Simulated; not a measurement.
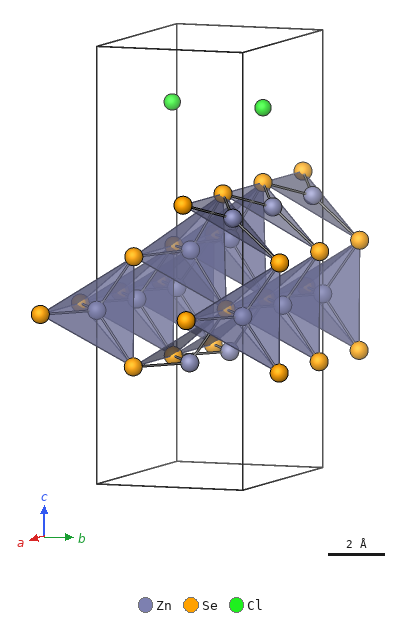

*The structure as given in the input (polyhedral view of the cell of the calculation, with the vacuum cut short, seen slightly off an axis; polyhedra are completed across the faces of the cell). An atom can appear more than once, as a periodic image.*

Run report: Zn4Se4Cl, geometry relaxation (part 1 of 3)

Zn4Se4Cl (slab, 18 atoms in the cell), computed with DFT PBE+D3(BJ), scalar-relativistic, plane waves, PAW, no spin polarisation.

The structure derives from an entry of the Crystallography Open Database. The input holds or restrains some coordinates. Forces given for the steps count only the free coordinates. It belongs to a series of runs on one base structure; here: 1 Cl2 a cell, flat, over a top Se site.

### Output
```
Engine: dft, aarch64-unknown-linux-gnu
Pseudopotentials: kind: paw
Pseudopotential: Zn, paw, valence charge 12, recommended cutoff 420 eV (normal), Zn.paw
Pseudopotential: Se, paw, valence charge 16, recommended cutoff 420 eV (normal), Se.paw
Pseudopotential: Cl, paw, valence charge 7, recommended cutoff 420 eV (normal), Cl.paw
Functional definition: PBE
  parameter kappa = 0.804
  parameter beta = 0.06672455060314922
  exchange = pbe_x(kappa = kappa, mu = beta*pi^2/3)
  correlation = pbe_c(beta = beta)
Crystal: 18 atoms, lattice volume = 1085.286 Å³
Basis set: ecut = 420 eV, 21281 PW (Γ), exchange–correlation on 108×80×324 points (8 copies of the dense FFT grid, shifted against one another)
Bands: 143, of which v1, the nominal top of the filled ones, is band 119 counted from 1 (118 counted from 0)
Symmetry: 1 space group operations
Space group: P1 (ITA 1), of the structure as read, at distance tolerance 1.0e-4 Å
k-points: 4 of 6 (time reversal used)
Non-local potential: Zn, projectors of the file, l = 0: 2, l = 1: 2, l = 2: 3, l = 3: 1
Non-local potential: Se, projectors of the file, l = 0: 2, l = 1: 2, l = 2: 3, l = 3: 1
Non-local potential: Cl, projectors of the file, l = 0: 2, l = 1: 2, l = 2: 2
PAW form: soft (Blöchl's): semilocal exchange-correlation on the pseudo side does not see the compensation charge
PAW one-centre angular grid: Zn, 590 points (default); XC on 64 Gauss nodes
PAW one-centre angular grid: Se, 590 points (default); XC on 64 Gauss nodes
PAW one-centre angular grid: Cl, 110 points (default); XC on 64 Gauss nodes
Initial density: superposition of atomic densities (neutral atoms: chi_scale 0, normalization atom), corrected by the library's trained network
Initial wavefunctions: pseudopotential atomic-orbital guess
Functional: x = pbe(κ = 0.804, μ = 0.2195149727645171), c = pbe(β = 0.06672455060314922)
SCF iter   1: F=—  HF=-72475.682130 eV  |F-HF|=—  |Δ(HF+E_count)|=         —  Δρ=1.66e-3  dr2=1.20e-1  ethr=1.77e-3  p=-0.195 e·Å  D=-3.25e-2 V/Å  ΔV_dip=0.78 eV  dr2_dipole=3.58e-2  V_vac-E_F(+/−)=5.22/4.44 eV  ⟨swp⟩=6.8  Hψ=2359  notcnv=0  defer=42
efield: sawtooth ramp at fractional position 0.9990 (placed from the atoms, in the widest stretch of the axis that holds none; the zero of the levels goes with the place), width 0.0400; the density the first Hamiltonian is built on has a dipole p = -0.195 e·Å; the dipole correction subtracts the counter field D = -3.25e-2 V/Å, which shifts the + side's vacuum level by +0.78 eV against the − side's; the planar-averaged density in the ramp window peaks in size at 1.3e-5 e/Å³
preconditioner: auto → Resta (q_TF=auto, 2.119 Å⁻¹)  ε∞=2.8  [insulator: Δε(μ)=1.301 eV  Ē_g=10.440 eV  σ=0.050 eV  W_gap=1.00  n_scr=174 (ndim 8)  ℏωp=14.2 eV  f_vac=0.594  D(μ)=0.00/eV (n_scr^D=0)  ε∞_Penn≈2.8  vacuum switching on, ρ_ref=7.9e-3 e/Å³]
SCF iter   2: F=—  HF=-72475.639300 eV  |F-HF|=—  |Δ(HF+E_count)|=   4.28e-2  Δρ=9.02e-4  dr2=3.20e-2  ethr=5.03e-5  p=-0.031 e·Å  D=-5.25e-3 V/Å  ΔV_dip=0.13 eV  dr2_dipole=1.26e-3  V_vac-E_F(+/−)=5.03/4.90 eV  ⟨swp⟩=2.0  Hψ=1001  notcnv=0  defer=70
SCF iter   3: F=—  HF=-72475.632401 eV  |F-HF|=—  |Δ(HF+E_count)|=   6.90e-3  Δρ=4.64e-4  dr2=5.86e-3  ethr=1.34e-5  p=-0.043 e·Å  D=-7.11e-3 V/Å  ΔV_dip=0.17 eV  dr2_dipole=1.36e-3  V_vac-E_F(+/−)=5.05/4.88 eV  ⟨swp⟩=2.0  Hψ=829  notcnv=0  defer=70
SCF iter   4: F=—  HF=-72475.631797 eV  |F-HF|=—  |Δ(HF+E_count)|=   6.04e-4  Δρ=2.04e-4  dr2=6.20e-4  ethr=2.46e-6  p=-0.011 e·Å  D=-1.80e-3 V/Å  ΔV_dip=0.04 eV  dr2_dipole=5.56e-5  V_vac-E_F(+/−)=5.02/4.97 eV  ⟨swp⟩=2.0  Hψ=888  notcnv=0  defer=71
SCF iter   5: F=—  HF=-72475.632106 eV  |F-HF|=—  |Δ(HF+E_count)|=   3.09e-4  Δρ=9.59e-5  dr2=9.49e-5  ethr=2.60e-7  p=-0.014 e·Å  D=-2.25e-3 V/Å  ΔV_dip=0.05 eV  dr2_dipole=4.08e-7  V_vac-E_F(+/−)=5.03/4.97 eV  ⟨swp⟩=2.0  Hψ=1056  notcnv=0  defer=71
SCF iter   6: F=-72475.632091 eV  HF=-72475.632098 eV  |F-HF|=7.17e-6  |Δ(HF+E_count)|=   8.37e-6  Δρ=3.87e-5  dr2=1.22e-5  ethr=1.68e-8  p=-0.014 e·Å  D=-2.31e-3 V/Å  ΔV_dip=0.06 eV  dr2_dipole=3.29e-8  V_vac-E_F(+/−)=5.03/4.97 eV  ⟨swp⟩=18.8  Hψ=3405  notcnv=0
SCF 1 converged in 6 iterations: F = -72475.632091 eV  dr2 = 1.22e-5
  greatest PAW one-centre occupation: 1.000 electrons in one spin orbital (limit 2), on the Se atom at site 14 (counted from 0), in its partial waves of l = 2
relax step   1: F+E_penalty+E_count = -72475.63209061 eV  Δ(F+E_penalty+E_count) = +0.000e0 eV  max|allowed force component| = 1.925e0 eV/Å  Δτ_max = 0.0000 Å  (6 SCF iters, dr2 threshold 4.00e-5 eV, accepted)
Initial density: handed on by an earlier stage of this run
Initial wavefunctions: those handed on with the density
iter 1 solved again at ethr=3.62e-5 eV; its pass at ethr=3.10e-3 eV (dr2=8.61e-2 eV) is discarded
SCF iter   1: F=—  HF=-72476.041757 eV  |F-HF|=—  |Δ(HF+E_count)|=         —  Δρ=4.23e-3  dr2=8.63e-2  ethr=3.62e-5  p=-0.014 e·Å  D=-2.31e-3 V/Å  ΔV_dip=0.06 eV  dr2_dipole=7.48e-4  V_vac-E_F(+/−)=5.04/4.98 eV  ⟨swp⟩=2.0  Hψ=2071  notcnv=0  defer=71
efield: sawtooth ramp at fractional position 0.9990 (handed on by an earlier solve), width 0.0400; the density the first Hamiltonian is built on has a dipole p = -0.014 e·Å; the dipole correction subtracts the counter field D = -2.31e-3 V/Å, which shifts the + side's vacuum level by +0.06 eV against the − side's; the planar-averaged density in the ramp window peaks in size at 3.8e-6 e/Å³
preconditioner: auto → Resta (q_TF=auto, 2.119 Å⁻¹)  ε∞=2.9  [insulator: Δε(μ)=0.497 eV  Ē_g=10.408 eV  σ=0.050 eV  W_gap=1.00  n_scr=174 (ndim 8)  ℏωp=14.2 eV  f_vac=0.593  D(μ)=0.00/eV (n_scr^D=0)  ε∞_Penn≈2.9  vacuum switching on, ρ_ref=7.9e-3 e/Å³]
SCF iter   2: F=—  HF=-72476.026292 eV  |F-HF|=—  |Δ(HF+E_count)|=   1.55e-2  Δρ=2.12e-3  dr2=2.01e-2  ethr=3.62e-5  p=-0.030 e·Å  D=-4.94e-3 V/Å  ΔV_dip=0.12 eV  dr2_dipole=1.46e-5  V_vac-E_F(+/−)=5.05/4.93 eV  ⟨swp⟩=2.0  Hψ=821  notcnv=0  defer=71
SCF iter   3: F=—  HF=-72476.024874 eV  |F-HF|=—  |Δ(HF+E_count)|=   1.42e-3  Δρ=3.53e-4  dr2=3.29e-3  ethr=8.45e-6  p=-0.024 e·Å  D=-3.95e-3 V/Å  ΔV_dip=0.09 eV  dr2_dipole=9.70e-4  V_vac-E_F(+/−)=5.06/4.97 eV  ⟨swp⟩=2.0  Hψ=821  notcnv=0  defer=71
SCF iter   4: F=—  HF=-72476.024397 eV  |F-HF|=—  |Δ(HF+E_count)|=   4.77e-4  Δρ=1.30e-4  dr2=3.15e-4  ethr=1.38e-6  p=-0.043 e·Å  D=-7.17e-3 V/Å  ΔV_dip=0.17 eV  dr2_dipole=8.91e-5  V_vac-E_F(+/−)=5.09/4.91 eV  ⟨swp⟩=2.0  Hψ=948  notcnv=0  defer=71
SCF iter   5: F=-72476.024422 eV  HF=-72476.024412 eV  |F-HF|=9.90e-6  |Δ(HF+E_count)|=   1.50e-5  Δρ=5.12e-5  dr2=2.30e-5  ethr=4.20e-8  p=-0.038 e·Å  D=-6.40e-3 V/Å  ΔV_dip=0.15 eV  dr2_dipole=1.35e-9  V_vac-E_F(+/−)=5.08/4.92 eV  ⟨swp⟩=12.0  Hψ=2814  notcnv=0
SCF 2 converged in 5 iterations: F = -72476.024422 eV  dr2 = 2.30e-5
relax step   2: F+E_penalty+E_count = -72476.02442218 eV  Δ(F+E_penalty+E_count) = -3.923e-1 eV  max|allowed force component| = 7.982e-1 eV/Å  Δτ_max = 0.1948 Å  (5 SCF iters, dr2 threshold 1.00e-4 eV, accepted)
[... from here on the SCF iterations and repeated set-up lines of each step are left out, up to the last step ...]
SCF 3 converged in 5 iterations: F = -72476.143448 eV  dr2 = 1.89e-5
relax step   3: F+E_penalty+E_count = -72476.14344793 eV  Δ(F+E_penalty+E_count) = -1.190e-1 eV  max|allowed force component| = 3.378e-1 eV/Å  Δτ_max = 0.1990 Å  (5 SCF iters, dr2 threshold 3.98e-5 eV, accepted)
SCF 4 converged in 6 iterations: F = -72476.202436 eV  dr2 = 2.74e-6
relax step   4: F+E_penalty+E_count = -72476.20243626 eV  Δ(F+E_penalty+E_count) = -5.899e-2 eV  max|allowed force component| = 3.793e-1 eV/Å  Δτ_max = 0.1927 Å  (6 SCF iters, dr2 threshold 1.96e-5 eV, accepted)
SCF 5 converged in 5 iterations: F = -72476.239267 eV  dr2 = 1.74e-5
relax step   5: F+E_penalty+E_count = -72476.23926683 eV  Δ(F+E_penalty+E_count) = -3.683e-2 eV  max|allowed force component| = 2.160e-1 eV/Å  Δτ_max = 0.2000 Å  (5 SCF iters, dr2 threshold 2.58e-5 eV, accepted)
SCF 6 converged in 6 iterations: F = -72476.261038 eV  dr2 = 4.68e-6
relax step   6: F+E_penalty+E_count = -72476.26103784 eV  Δ(F+E_penalty+E_count) = -2.177e-2 eV  max|allowed force component| = 1.549e-1 eV/Å  Δτ_max = 0.2000 Å  (6 SCF iters, dr2 threshold 1.51e-5 eV, accepted)
SCF 7 converged in 6 iterations: F = -72476.276129 eV  dr2 = 4.68e-6
relax step   7: F+E_penalty+E_count = -72476.27612852 eV  Δ(F+E_penalty+E_count) = -1.509e-2 eV  max|allowed force component| = 1.532e-1 eV/Å  Δτ_max = 0.1920 Å  (6 SCF iters, dr2 threshold 7.78e-6 eV, accepted)
SCF 8 converged in 6 iterations: F = -72476.289981 eV  dr2 = 5.56e-6
relax step   8: F+E_penalty+E_count = -72476.28998083 eV  Δ(F+E_penalty+E_count) = -1.385e-2 eV  max|allowed force component| = 1.732e-1 eV/Å  Δτ_max = 0.1963 Å  (6 SCF iters, dr2 threshold 1.21e-5 eV, accepted)
SCF 9 converged in 6 iterations: F = -72476.307210 eV  dr2 = 6.51e-6
relax step   9: F+E_penalty+E_count = -72476.30721029 eV  Δ(F+E_penalty+E_count) = -1.723e-2 eV  max|allowed force component| = 2.063e-1 eV/Å  Δτ_max = 0.1961 Å  (6 SCF iters, dr2 threshold 2.93e-5 eV, accepted)
SCF 10 converged in 6 iterations: F = -72476.329456 eV  dr2 = 7.19e-6
relax step  10: F+E_penalty+E_count = -72476.32945639 eV  Δ(F+E_penalty+E_count) = -2.225e-2 eV  max|allowed force component| = 2.320e-1 eV/Å  Δτ_max = 0.1939 Å  (6 SCF iters, dr2 threshold 4.26e-5 eV, accepted)
SCF 11 converged in 6 iterations: F = -72476.359878 eV  dr2 = 6.83e-6
relax step  11: F+E_penalty+E_count = -72476.35987823 eV  Δ(F+E_penalty+E_count) = -3.042e-2 eV  max|allowed force component| = 2.231e-1 eV/Å  Δτ_max = 0.1932 Å  (6 SCF iters, dr2 threshold 5.38e-5 eV, accepted)
SCF 12 converged in 6 iterations: F = -72476.402135 eV  dr2 = 5.88e-6
relax step  12: F+E_penalty+E_count = -72476.40213455 eV  Δ(F+E_penalty+E_count) = -4.226e-2 eV  max|allowed force component| = 1.913e-1 eV/Å  Δτ_max = 0.1937 Å  (6 SCF iters, dr2 threshold 4.60e-5 eV, accepted)
SCF 13 converged in 6 iterations: F = -72476.453473 eV  dr2 = 6.93e-6
relax step  13: F+E_penalty+E_count = -72476.45347318 eV  Δ(F+E_penalty+E_count) = -5.134e-2 eV  max|allowed force component| = 1.243e-1 eV/Å  Δτ_max = 0.1940 Å  (6 SCF iters, dr2 threshold 2.69e-5 eV, accepted)
SCF 14 converged in 8 iterations: F = -72476.512006 eV  dr2 = 8.44e-8
relax step  14: F+E_penalty+E_count = -72476.51200603 eV  Δ(F+E_penalty+E_count) = -5.853e-2 eV  max|allowed force component| = 1.727e-1 eV/Å  Δτ_max = 0.1988 Å  (8 SCF iters, dr2 threshold 6.53e-6 eV, accepted)
SCF 15 converged in 6 iterations: F = -72476.566872 eV  dr2 = 6.34e-6
relax step  15: F+E_penalty+E_count = -72476.56687172 eV  Δ(F+E_penalty+E_count) = -5.487e-2 eV  max|allowed force component| = 1.914e-1 eV/Å  Δτ_max = 0.1943 Å  (6 SCF iters, dr2 threshold 1.26e-5 eV, accepted)
SCF 16 converged in 6 iterations: F = -72476.612698 eV  dr2 = 4.76e-6
relax step  16: F+E_penalty+E_count = -72476.61269843 eV  Δ(F+E_penalty+E_count) = -4.583e-2 eV  max|allowed force component| = 1.494e-1 eV/Å  Δτ_max = 0.1949 Å  (6 SCF iters, dr2 threshold 3.67e-5 eV, accepted)
SCF 17 converged in 6 iterations: F = -72476.645014 eV  dr2 = 1.17e-5
relax step  17: F+E_penalty+E_count = -72476.64501396 eV  Δ(F+E_penalty+E_count) = -3.232e-2 eV  max|allowed force component| = 1.894e-1 eV/Å  Δτ_max = 0.1937 Å  (6 SCF iters, dr2 threshold 1.36e-5 eV, accepted)
SCF 18 converged in 6 iterations: F = -72476.657354 eV  dr2 = 3.76e-6
relax step  18: F+E_penalty+E_count = -72476.65735395 eV  Δ(F+E_penalty+E_count) = -1.234e-2 eV  max|allowed force component| = 1.688e-1 eV/Å  Δτ_max = 0.1929 Å  (6 SCF iters, dr2 threshold 2.19e-5 eV, accepted)
SCF 19 converged in 5 iterations: F = -72476.671596 eV  dr2 = 1.38e-5
relax step  19: F+E_penalty+E_count = -72476.67159638 eV  Δ(F+E_penalty+E_count) = -1.424e-2 eV  max|allowed force component| = 7.643e-2 eV/Å  Δτ_max = 0.2000 Å  (5 SCF iters, dr2 threshold 2.26e-5 eV, accepted)
SCF 20 converged in 8 iterations: F = -72476.693633 eV  dr2 = 2.15e-8
relax step  20: F+E_penalty+E_count = -72476.69363348 eV  Δ(F+E_penalty+E_count) = -2.204e-2 eV  max|allowed force component| = 7.912e-2 eV/Å  Δτ_max = 0.1953 Å  (8 SCF iters, accepted)
SCF 21 converged in 8 iterations: F = -72476.726802 eV  dr2 = 2.66e-8
relax step  21: F+E_penalty+E_count = -72476.72680219 eV  Δ(F+E_penalty+E_count) = -3.317e-2 eV  max|allowed force component| = 1.342e-1 eV/Å  Δτ_max = 0.1951 Å  (8 SCF iters, accepted)
SCF 22 converged in 6 iterations: F = -72476.784794 eV  dr2 = 3.88e-6
relax step  22: F+E_penalty+E_count = -72476.78479397 eV  Δ(F+E_penalty+E_count) = -5.799e-2 eV  max|allowed force component| = 2.318e-1 eV/Å  Δτ_max = 0.1950 Å  (6 SCF iters, dr2 threshold 1.80e-5 eV, accepted)
SCF 23 converged in 5 iterations: F = -72476.891985 eV  dr2 = 4.67e-5
relax step  23: F+E_penalty+E_count = -72476.89198544 eV  Δ(F+E_penalty+E_count) = -1.072e-1 eV  max|allowed force component| = 3.907e-1 eV/Å  Δτ_max = 0.1995 Å  (5 SCF iters, dr2 threshold 5.37e-5 eV, accepted)
SCF 24 converged in 6 iterations: F = -72477.061077 eV  dr2 = 5.48e-6
relax step  24: F+E_penalty+E_count = -72477.06107747 eV  Δ(F+E_penalty+E_count) = -1.691e-1 eV  max|allowed force component| = 5.558e-1 eV/Å  Δτ_max = 0.1944 Å  (6 SCF iters, dr2 threshold 1.00e-4 eV, accepted)
SCF 25 converged in 6 iterations: F = -72477.293530 eV  dr2 = 1.12e-5
relax step  25: F+E_penalty+E_count = -72477.29353040 eV  Δ(F+E_penalty+E_count) = -2.325e-1 eV  max|allowed force component| = 4.011e-1 eV/Å  Δτ_max = 0.1950 Å  (6 SCF iters, dr2 threshold 1.00e-4 eV, accepted)
SCF 26 converged in 6 iterations: F = -72477.420990 eV  dr2 = 1.02e-5
relax step  26: F+E_penalty+E_count = -72477.42098969 eV  Δ(F+E_penalty+E_count) = -1.275e-1 eV  max|allowed force component| = 2.645e-1 eV/Å  Δτ_max = 0.1946 Å  (6 SCF iters, dr2 threshold 8.38e-5 eV, accepted)
SCF 27 converged in 6 iterations: F = -72477.469253 eV  dr2 = 7.45e-6
relax step  27: F+E_penalty+E_count = -72477.46925327 eV  Δ(F+E_penalty+E_count) = -4.826e-2 eV  max|allowed force component| = 1.542e-1 eV/Å  Δτ_max = 0.1929 Å  (6 SCF iters, dr2 threshold 3.04e-5 eV, accepted)
SCF 28 converged in 6 iterations: F = -72477.444643 eV  dr2 = 3.65e-6
relax step  28: F+E_penalty+E_count = -72477.44464274 eV  Δ(F+E_penalty+E_count) = +2.461e-2 eV  max|allowed force component| = 7.153e-1 eV/Å  Δτ_max = 0.1939 Å  (6 SCF iters, dr2 threshold 8.08e-6 eV, rejected (line search))
SCF 29 converged in 8 iterations: F = -72477.488062 eV  dr2 = 6.20e-8
relax step  29: F+E_penalty+E_count = -72477.48806172 eV  Δ(F+E_penalty+E_count) = -1.881e-2 eV  max|allowed force component| = 6.078e-2 eV/Å  Δτ_max = 0.0941 Å  (8 SCF iters, accepted)
SCF 30 converged in 8 iterations: F = -72477.497424 eV  dr2 = 2.60e-8
relax step  30: F+E_penalty+E_count = -72477.49742405 eV  Δ(F+E_penalty+E_count) = -9.362e-3 eV  max|allowed force component| = 6.880e-2 eV/Å  Δτ_max = 0.1000 Å  (8 SCF iters, accepted)
SCF 31 converged in 8 iterations: F = -72477.512251 eV  dr2 = 4.31e-8
relax step  31: F+E_penalty+E_count = -72477.51225082 eV  Δ(F+E_penalty+E_count) = -1.483e-2 eV  max|allowed force component| = 6.295e-2 eV/Å  Δτ_max = 0.1500 Å  (8 SCF iters, accepted)
SCF 32 converged in 6 iterations: F = -72477.526940 eV  dr2 = 1.73e-6
relax step  32: F+E_penalty+E_count = -72477.52694038 eV  Δ(F+E_penalty+E_count) = -1.469e-2 eV  max|allowed force component| = 2.424e-1 eV/Å  Δτ_max = 0.1988 Å  (6 SCF iters, dr2 threshold 3.32e-6 eV, accepted)
SCF 33 converged in 5 iterations: F = -72477.538994 eV  dr2 = 4.29e-5
relax step  33: F+E_penalty+E_count = -72477.53899448 eV  Δ(F+E_penalty+E_count) = -1.205e-2 eV  max|allowed force component| = 4.032e-1 eV/Å  Δτ_max = 0.1942 Å  (5 SCF iters, dr2 threshold 4.92e-5 eV, accepted)
SCF 34 converged in 5 iterations: F = -72477.571261 eV  dr2 = 9.26e-6
relax step  34: F+E_penalty+E_count = -72477.57126059 eV  Δ(F+E_penalty+E_count) = -3.227e-2 eV  max|allowed force component| = 1.127e-1 eV/Å  Δτ_max = 0.2000 Å  (5 SCF iters, dr2 threshold 1.00e-4 eV, accepted)
SCF 35 converged in 8 iterations: F = -72477.585063 eV  dr2 = 3.72e-8
relax step  35: F+E_penalty+E_count = -72477.58506269 eV  Δ(F+E_penalty+E_count) = -1.380e-2 eV  max|allowed force component| = 1.280e-1 eV/Å  Δτ_max = 0.1998 Å  (8 SCF iters, accepted)
SCF 36 converged in 8 iterations: F = -72477.582149 eV  dr2 = 4.06e-8
relax step  36: F+E_penalty+E_count = -72477.58214903 eV  Δ(F+E_penalty+E_count) = +2.914e-3 eV  max|allowed force component| = 1.250e-1 eV/Å  Δτ_max = 0.2000 Å  (8 SCF iters, rejected (line search))
SCF 37 converged in 8 iterations: F = -72477.588801 eV  dr2 = 1.58e-8
relax step  37: F+E_penalty+E_count = -72477.58880088 eV  Δ(F+E_penalty+E_count) = -3.738e-3 eV  max|allowed force component| = 1.516e-2 eV/Å  Δτ_max = 0.1000 Å  (8 SCF iters, accepted)
SCF iter   1: F=—  HF=-72477.589467 eV  |F-HF|=—  |Δ(HF+E_count)|=         —  Δρ=4.51e-4  dr2=1.76e-3  ethr=1.13e-5  p=-0.453 e·Å  D=-7.56e-2 V/Å  ΔV_dip=1.81 eV  dr2_dipole=5.09e-6  V_vac-E_F(+/−)=6.34/4.53 eV  ⟨swp⟩=2.8  Hψ=1058  notcnv=0  defer=69
efield: sawtooth ramp at fractional position 0.9990 (handed on by an earlier solve), width 0.0400; the density the first Hamiltonian is built on has a dipole p = -0.453 e·Å; the dipole correction subtracts the counter field D = -7.56e-2 V/Å, which shifts the + side's vacuum level by +1.81 eV against the − side's; the planar-averaged density in the ramp window peaks in size at 8.6e-6 e/Å³
preconditioner: auto → Resta (q_TF=auto, 2.119 Å⁻¹)  ε∞=2.8  [insulator: Δε(μ)=1.368 eV  Ē_g=10.453 eV  σ=0.050 eV  W_gap=1.00  n_scr=174 (ndim 8)  ℏωp=14.2 eV  f_vac=0.592  D(μ)=0.00/eV (n_scr^D=0)  ε∞_Penn≈2.8  vacuum switching on, ρ_ref=7.9e-3 e/Å³]
SCF iter   2: F=—  HF=-72477.589099 eV  |F-HF|=—  |Δ(HF+E_count)|=   3.68e-4  Δρ=2.34e-4  dr2=4.34e-4  ethr=7.41e-7  p=-0.451 e·Å  D=-7.52e-2 V/Å  ΔV_dip=1.80 eV  dr2_dipole=2.46e-8  V_vac-E_F(+/−)=6.33/4.53 eV  ⟨swp⟩=2.0  Hψ=970  notcnv=0  defer=69
SCF iter   3: F=—  HF=-72477.589027 eV  |F-HF|=—  |Δ(HF+E_count)|=   7.22e-5  Δρ=3.69e-5  dr2=1.98e-5  ethr=1.82e-7  p=-0.451 e·Å  D=-7.52e-2 V/Å  ΔV_dip=1.80 eV  dr2_dipole=2.80e-6  V_vac-E_F(+/−)=6.33/4.53 eV  ⟨swp⟩=2.0  Hψ=814  notcnv=0  defer=69
SCF iter   4: F=—  HF=-72477.589176 eV  |F-HF|=—  |Δ(HF+E_count)|=   1.49e-4  Δρ=2.04e-5  dr2=5.92e-6  ethr=8.33e-9  p=-0.449 e·Å  D=-7.49e-2 V/Å  ΔV_dip=1.80 eV  dr2_dipole=1.40e-6  V_vac-E_F(+/−)=6.33/4.53 eV  ⟨swp⟩=2.0  Hψ=815  notcnv=0  defer=69
SCF iter   5: F=—  HF=-72477.589175 eV  |F-HF|=—  |Δ(HF+E_count)|=   7.70e-7  Δρ=6.86e-6  dr2=4.51e-7  ethr=2.49e-9  p=-0.450 e·Å  D=-7.50e-2 V/Å  ΔV_dip=1.80 eV  dr2_dipole=1.63e-8  V_vac-E_F(+/−)=6.33/4.53 eV  ⟨swp⟩=2.0  Hψ=779  notcnv=0  defer=69
SCF iter   6: F=-72477.589176 eV  HF=-72477.589176 eV  |F-HF|=4.22e-8  |Δ(HF+E_count)|=   3.51e-7  Δρ=2.41e-6  dr2=5.90e-8  ethr=4.20e-11  p=-0.450 e·Å  D=-7.50e-2 V/Å  ΔV_dip=1.80 eV  dr2_dipole=8.07e-10  V_vac-E_F(+/−)=6.33/4.53 eV  ⟨swp⟩=12.8  Hψ=2927  notcnv=0
SCF 38 converged in 6 iterations: F = -72477.589176 eV  dr2 = 5.90e-8
relax step  38: F+E_penalty+E_count = -72477.58917588 eV  Δ(F+E_penalty+E_count) = -3.750e-4 eV  max|allowed force component| = 8.049e-3 eV/Å  Δτ_max = 0.0491 Å  (6 SCF iters, accepted)
```

Cost: the PBE+D3(BJ) relaxation behind this (18 atoms in its input) needed 17 min of wall time on 4 threads of Arm Neoverse V1, with a peak memory of 2.5 GiB. Command: `dft run input.yaml --threads 4 --pin off --max-ram 10240MiB --backend cpu --events-out ev --progress --plain --runs-dir out`. The host was shared, so the time is rough. The program was a development build.
